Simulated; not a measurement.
## Molecular dynamics of CH$_{5}$FNSi (part 1 of 2)

System: CH$_{5}$FNSi, multiplicity 2, SMILES [CH2][SiH](N)F.
Method: UKS r2SCAN-d3bjatm/def2-SVP.

The geometry comes from this level: PBE0-D4/def2-TZVP. Figures and captions count atoms from 1; the log counts them from 0 in places.

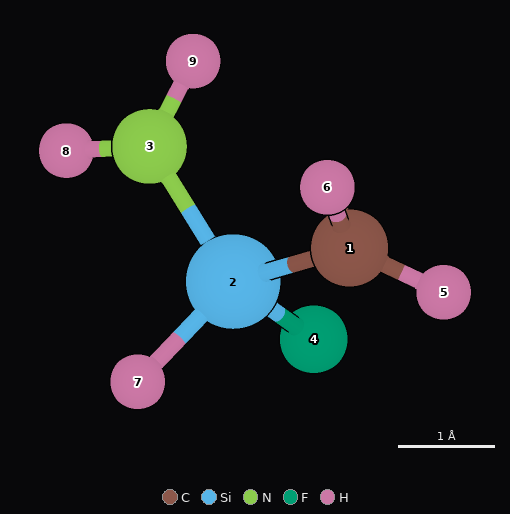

Fig. 1: The structure as given in the input (ball-and-stick view, seen at a tilt; atoms are numbered from 1 in the order of the input). Bond lengths as drawn: C–H 1.09 Å, C–Si 1.83 Å, F–Si 1.61 Å, H–N 1.01 Å, H–Si 1.48 Å and N–Si 1.70 Å.

Input file:
```yaml
crystal:
  periodic: [false, false, false]
  atoms:
    - {symbol: C, position_ang: [-0.637786, 1.275813, -0.546224]}
    - {symbol: Si, position_ang: [0.441949, -0.191692, -0.355862]}
    - {symbol: N, position_ang: [0.140371, -0.936780, 1.140634]}
    - {symbol: F, position_ang: [0.159551, -1.124016, -1.634049]}
    - {symbol: H, position_ang: [-1.062507, 1.564403, -1.502517]}
    - {symbol: H, position_ang: [-0.847688, 1.955079, 0.273938]}
    - {symbol: H, position_ang: [1.895620, 0.098901, -0.404131]}
    - {symbol: H, position_ang: [0.794615, -1.591469, 1.536423]}
    - {symbol: H, position_ang: [-0.795724, -1.096540, 1.474687]}
basis:
  gaussian: {orbitals: def2-SVP}
magnetization: {spin_polarized: true, initial_magnetization: 1}
hamiltonian: {xc: {name: r2SCAN}, dispersion: d3bjatm}
md: {timestep: 1 fs, n_steps: 20, ensemble: nvt_langevin, temperature: 500, initial_velocities: maxwell_boltzmann, friction: 0.01, seed: 683}
```

Machine: 4 threads of Arm Neoverse V1, 23 GiB of memory available, shared host.

Launched with:
```bash
dft run in.yaml --threads 4 --pin off --events-out ev --progress --plain --max-ram 10444MiB
```

Log:
```
Functional definition: r2SCAN
  name "r2SCAN"
  cite "Furness, Kaplan, Ning, Perdew & Sun, J. Phys. Chem. Lett. 11, 8208 (2020) doi:10.1021/acs.jpclett.0c02405"
  cite "Furness, Kaplan, Ning, Perdew & Sun, J. Phys. Chem. Lett. 11, 9248 (2020) doi:10.1021/acs.jpclett.0c03077"
  parent r2scan
  parameter k0 = 0.174
  parameter k1 = 0.065
  parameter a1 = 4.9479
  exchange = r2scan_x(k0 = k0, k1 = k1, a1 = a1)
  correlation = r2scan_c
964 factors; their error is unknown
mean field evaluation 1: about -13185.2789 eV, gradient 4.7e1 eV
mean field evaluation 2: about -13173.7936 eV, gradient 6.6e1 eV
mean field evaluation 4: about -13194.0425 eV, gradient 3.6e0 eV
mean field evaluation 8: about -13194.0404 eV, gradient 1.4e-1 eV
mean field evaluation 16: about -13194.0405 eV, gradient 3.0e-5 eV
mean field -13194.04053327 eV, -484.8720463558 hartree, gradient 3.0e-5 eV, S^2 0.755100; 0 other end points of the search recorded, 0 dependent functions left out
the calculation of the forces begins
reference -13194.04054339 eV, -484.8720467275 hartree; 21, 20 occupied and 64, 65 virtual orbitals, 964 factors
md step     0: t =     0.00 fs  T =   444.4 K  F+E_penalty+E_count = -13194.08338141 eV  E_kin = 0.517040 eV  (30 SCF iters)
these checks for a lower state are left out or cut short: starts, cluster_reference, orbital_swaps, neighbouring_geometries, increment
964 factors; their error is unknown
mean field -13194.01875388 eV, -484.8712459781 hartree, gradient 1.5e-5 eV, S^2 0.755264; 0 other end points of the search recorded, 0 dependent functions left out
[... from here on the field's lines of each further geometry are left out, up to the last ...]
md step     1: t =     1.00 fs  T =   409.2 K  F+E_penalty+E_count = -13194.06154798 eV  E_kin = 0.475989 eV  (35 SCF iters)
md step     2: t =     2.00 fs  T =   333.7 K  F+E_penalty+E_count = -13193.99802274 eV  E_kin = 0.388253 eV  (34 SCF iters)
md step     3: t =     3.00 fs  T =   284.6 K  F+E_penalty+E_count = -13193.95231046 eV  E_kin = 0.331045 eV  (35 SCF iters)
md step     4: t =     4.00 fs  T =   310.7 K  F+E_penalty+E_count = -13193.95126420 eV  E_kin = 0.361491 eV  (35 SCF iters)
md step     5: t =     5.00 fs  T =   344.2 K  F+E_penalty+E_count = -13193.96302443 eV  E_kin = 0.400432 eV  (35 SCF iters)
md step     6: t =     6.00 fs  T =   354.2 K  F+E_penalty+E_count = -13193.95148852 eV  E_kin = 0.412023 eV  (35 SCF iters)
md step     7: t =     7.00 fs  T =   319.4 K  F+E_penalty+E_count = -13193.90457509 eV  E_kin = 0.371547 eV  (35 SCF iters)
md step     8: t =     8.00 fs  T =   283.9 K  F+E_penalty+E_count = -13193.86814165 eV  E_kin = 0.330220 eV  (34 SCF iters)
md step     9: t =     9.00 fs  T =   330.8 K  F+E_penalty+E_count = -13193.87566130 eV  E_kin = 0.384812 eV  (36 SCF iters)
md step    10: t =    10.00 fs  T =   341.2 K  F+E_penalty+E_count = -13193.87968013 eV  E_kin = 0.396899 eV  (34 SCF iters)
md step    11: t =    11.00 fs  T =   293.1 K  F+E_penalty+E_count = -13193.84988616 eV  E_kin = 0.340966 eV  (35 SCF iters)
md step    12: t =    12.00 fs  T =   291.2 K  F+E_penalty+E_count = -13193.80911807 eV  E_kin = 0.338799 eV  (35 SCF iters)
md step    13: t =    13.00 fs  T =   280.1 K  F+E_penalty+E_count = -13193.78957735 eV  E_kin = 0.325863 eV  (36 SCF iters)
md step    14: t =    14.00 fs  T =   283.5 K  F+E_penalty+E_count = -13193.80120661 eV  E_kin = 0.329822 eV  (35 SCF iters)
md step    15: t =    15.00 fs  T =   321.8 K  F+E_penalty+E_count = -13193.84028488 eV  E_kin = 0.374395 eV  (36 SCF iters)
md step    16: t =    16.00 fs  T =   339.4 K  F+E_penalty+E_count = -13193.86026187 eV  E_kin = 0.394895 eV  (35 SCF iters)
md step    17: t =    17.00 fs  T =   345.2 K  F+E_penalty+E_count = -13193.81438747 eV  E_kin = 0.401630 eV  (31 SCF iters)
md step    18: t =    18.00 fs  T =   279.6 K  F+E_penalty+E_count = -13193.76482134 eV  E_kin = 0.325304 eV  (35 SCF iters)
md step    19: t =    19.00 fs  T =   299.7 K  F+E_penalty+E_count = -13193.78681890 eV  E_kin = 0.348597 eV  (35 SCF iters)
the calculation of the forces begins
reference -13193.80408704 eV, -484.8633571170 hartree; 21, 20 occupied and 64, 65 virtual orbitals, 964 factors
964 factors; their error is unknown
mean field evaluation 192: about -13193.8041 eV, gradient 5.8e-5 eV
mean field -13193.80407696 eV, -484.8633567468 hartree, gradient 1.6e-5 eV, S^2 0.755378; 1 other end points of the search recorded, 0 dependent functions left out
the calculation of the forces begins
reference -13193.80408704 eV, -484.8633571170 hartree; 21, 20 occupied and 64, 65 virtual orbitals, 964 factors
md step    20: t =    20.00 fs  T =   359.9 K  F+E_penalty+E_count = -13193.84631069 eV  E_kin = 0.418704 eV  (31 SCF iters)
```

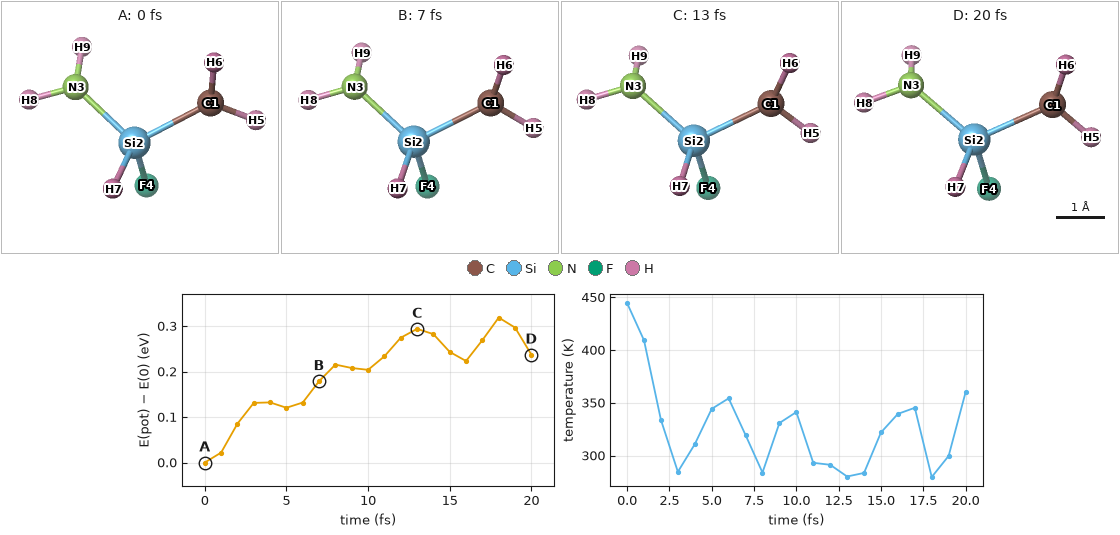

Fig. 2: Frames of the molecular dynamics (ball-and-stick, seen at a tilt) above the curves, on which the letters mark them. The trajectory kept here has 21 frames over 20 fs. The temperature starts at 444 K, ranges from 280 to 444 K and averages 312 K over the second half. The potential energy ends 0.237 eV above its first value. After an unweighted best fit of the last frame on the first, the root-mean-square displacement is 0.19 Å.

```
Total energy: -13193.84632077 eV, -484.8649091780 hartree
Atom 0 at    -0.558015     1.354427    -0.591627 Å, force     0.162200    -0.766884    -0.307312 eV/Å
Atom 1 at     0.413887    -0.184557    -0.332832 Å, force     0.886319    -0.608162    -0.864060 eV/Å
Atom 2 at     0.319561    -0.864647     1.269277 Å, force     0.582042    -0.908978    -0.352813 eV/Å
Atom 3 at     0.043886    -1.168272    -1.678639 Å, force     0.148589     0.907042     1.664770 eV/Å
Atom 4 at    -0.707537     1.543471    -1.652701 Å, force    -0.247524     0.283033    -0.323897 eV/Å
Atom 5 at    -0.801925     2.175383     0.067671 Å, force    -0.085876     0.208277     0.434961 eV/Å
Atom 6 at     1.889099     0.118959    -0.552128 Å, force    -0.451778    -0.131474     0.137709 eV/Å
Atom 7 at     1.077338    -1.523714     1.582937 Å, force    -0.876303     0.919221    -0.577213 eV/Å
Atom 8 at    -0.569498    -1.296544     1.513741 Å, force    -0.117668     0.097924     0.187855 eV/Å
Dipole moment:    -0.094022    -0.005469     0.381112 e Å
```

Trajectory as extended XYZ (Å, eV, eV/Å), 21 frames, from step=0 to step=20:
```
9
Properties=species:S:1:pos:R:3:forces:R:3 step=0 time_fs=0.0 energy=-13194.08338 temperature=444.4
C    -0.6378    1.2758   -0.5462    0.1046  -0.1662   0.0445
Si    0.4419   -0.1917   -0.3559    0.2859   0.5671   0.4681
N     0.1404   -0.9368    1.1406    0.0420   0.1390   0.0689
F     0.1596   -1.1240   -1.6340   -0.1925  -0.6173  -0.8295
H    -1.0625    1.5644   -1.5025   -0.1590   0.1159  -0.3380
H    -0.8477    1.9551    0.2739   -0.0898   0.2535   0.2799
H     1.8956    0.0989   -0.4041    0.1315   0.0391  -0.0020
H     0.7946   -1.5915    1.5364    0.2209  -0.2564   0.1689
H    -0.7957   -1.0965    1.4747   -0.3437  -0.0747   0.1392
9
Properties=species:S:1:pos:R:3:forces:R:3 step=1 time_fs=1.0 energy=-13194.06155 temperature=409.2
C    -0.6327    1.2801   -0.5469   -0.0425   0.4407   1.0737
Si    0.4380   -0.1976   -0.3560    0.8023   0.9611   0.4940
N     0.1493   -0.9300    1.1449    0.2248  -0.2638   0.3582
F     0.1544   -1.1228   -1.6342   -0.2470  -0.7023  -0.9090
H    -1.0413    1.5429   -1.5103   -0.2840   0.2329  -0.5532
H    -0.8578    2.0053    0.2791    0.1839  -0.5664  -0.6176
H     1.9135    0.1132   -0.4238   -0.3017  -0.0837   0.0425
H     0.8045   -1.5997    1.5389   -0.0417   0.0338  -0.0222
H    -0.7911   -1.1142    1.4590   -0.2940  -0.0523   0.1336
9
Properties=species:S:1:pos:R:3:forces:R:3 step=2 time_fs=2.0 energy=-13193.99802 temperature=333.7
C    -0.6284    1.2842   -0.5464   -0.2060   0.8500   1.5329
Si    0.4344   -0.2034   -0.3558    1.1747   1.3288   0.5097
N     0.1580   -0.9229    1.1494    0.4144  -0.7082   0.6606
F     0.1502   -1.1215   -1.6344   -0.2964  -0.7810  -0.9812
H    -1.0231    1.5226   -1.5220   -0.3127   0.2863  -0.5568
H    -0.8687    2.0484    0.2785    0.3770  -1.1262  -1.1509
H     1.9245    0.1279   -0.4395   -0.5821  -0.1822   0.0766
H     0.8140   -1.6090    1.5432   -0.3274   0.3630  -0.2279
H    -0.7869   -1.1311    1.4406   -0.2415  -0.0305   0.1369
9
Properties=species:S:1:pos:R:3:forces:R:3 step=3 time_fs=3.0 energy=-13193.95231 temperature=284.6
C    -0.6246    1.2883   -0.5449   -0.3735   1.0167   1.3795
Si    0.4309   -0.2084   -0.3558    1.3836   1.6189   0.4959
N     0.1662   -0.9164    1.1540    0.3804  -1.0254   0.8703
F     0.1464   -1.1207   -1.6357   -0.3401  -0.8333  -1.0149
H    -1.0077    1.5078   -1.5368   -0.2400   0.2642  -0.3442
H    -0.8774    2.0805    0.2640    0.4723  -1.3619  -1.2744
H     1.9262    0.1406   -0.4554   -0.7062  -0.2461   0.1076
H     0.8211   -1.6155    1.5452   -0.4788   0.5548  -0.3427
H    -0.7845   -1.1483    1.4214   -0.0979   0.0121   0.1229
9
Properties=species:S:1:pos:R:3:forces:R:3 step=4 time_fs=4.0 energy=-13193.95126 temperature=310.7
C    -0.6204    1.2925   -0.5424   -0.5428   0.9299   0.6584
Si    0.4276   -0.2124   -0.3558    1.4828   1.8229   0.4335
N     0.1759   -0.9105    1.1591   -0.1428  -1.0842   0.9199
F     0.1423   -1.1203   -1.6385   -0.3673  -0.8432  -0.9833
H    -0.9948    1.5010   -1.5553   -0.0704   0.1692   0.0871
H    -0.8838    2.0972    0.2358    0.4674  -1.2570  -1.0301
H     1.9218    0.1529   -0.4697   -0.7386  -0.2911   0.1296
H     0.8241   -1.6135    1.5428   -0.3382   0.4352  -0.2747
H    -0.7842   -1.1662    1.4052    0.2497   0.1184   0.0595
9
Properties=species:S:1:pos:R:3:forces:R:3 step=5 time_fs=5.0 energy=-13193.96302 temperature=344.2
C    -0.6166    1.2971   -0.5391   -0.5813   0.4705  -0.3975
Si    0.4243   -0.2160   -0.3552    1.4825   1.9798   0.3138
N     0.1871   -0.9052    1.1648   -0.9048  -0.8468   0.7701
F     0.1377   -1.1205   -1.6422   -0.3755  -0.8145  -0.8898
H    -0.9829    1.4997   -1.5731    0.1036   0.0566   0.5265
H    -0.8863    2.0990    0.1980    0.3327  -0.7676  -0.4389
H     1.9114    0.1661   -0.4804   -0.6916  -0.3222   0.1364
H     0.8246   -1.6026    1.5388    0.0719   0.0163  -0.0437
H    -0.7812   -1.1827    1.3911    0.5625   0.2279   0.0231
9
Properties=species:S:1:pos:R:3:forces:R:3 step=6 time_fs=6.0 energy=-13193.95149 temperature=354.2
C    -0.6134    1.3020   -0.5367   -0.3486  -0.4584  -1.4723
Si    0.4214   -0.2190   -0.3539    1.3371   2.0532   0.1850
N     0.1983   -0.9010    1.1714   -1.3778  -0.5669   0.5439
F     0.1328   -1.1219   -1.6460   -0.3730  -0.7525  -0.7491
H    -0.9672    1.4996   -1.5824    0.1642  -0.0067   0.6614
H    -0.8827    2.0925    0.1529    0.0461   0.1370   0.4850
H     1.8927    0.1763   -0.4898   -0.5181  -0.3167   0.1306
H     0.8320   -1.5908    1.5355    0.4025  -0.3506   0.1569
H    -0.7726   -1.1949    1.3797    0.6677   0.2616   0.0585
```

Run time: the run behind this (9 atoms in its input) took 53 s of wall time on 4 threads of Arm Neoverse V1. The machine was shared with other jobs. The program was a development build.
